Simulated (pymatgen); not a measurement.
# Ca₃P₂O₈ seen with X-rays and with neutrons

Ca₃P₂O₈, trigonal, space group R3̄m (No. 166), a = 5.249 Å and c = 18.674 Å. The two patterns below are simulations from the same structure, for X-rays of 0.4959 Å and neutrons of 2.0775 Å (without magnetic scattering). The axis d doesn’t depend on the wavelength, so lines of the same planes stand at the same place.

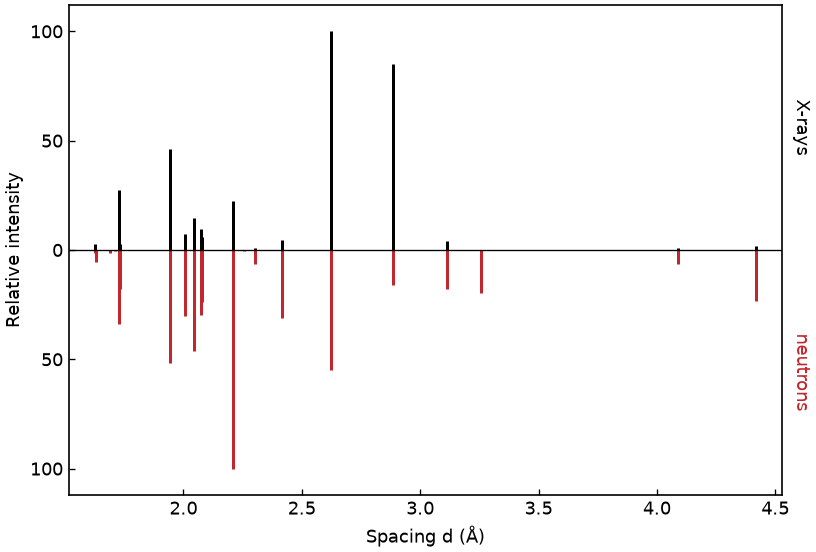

In the range that both cover, (110) (d = 2.624 Å) is the strongest line with X-rays and (202) (d = 2.208 Å) with neutrons. (202) goes from 22 % with X-rays to 100 % with neutrons. (015) goes from 85 % with X-rays to 16 % with neutrons. X-rays scatter from electrons, so Ca with 20 of them outweighs O with 8, and the atoms' scattering falls off towards small d. Neutrons scatter from nuclei, without such a fall-off, and with scattering lengths that have nothing to do with the number of electrons: 4.7 fm for Ca, 5.1 fm for P and 5.8 fm for O. The X-ray pattern was computed with B factors of 1.3 to 1.8 Å², the neutron pattern with B factors of 1.1 to 1.5 Å². Both patterns are scaled to their strongest line in the range shown; lines under about 0.5 % are missing.

Run times and hardware (pymatgen, Ca3P2O8), all on 1 thread of Arm Neoverse N1, shared host:

| run | wall time |
| --- | --- |
| X-ray powder pattern | 1.9 s |
| neutron powder pattern | 1.9 s |
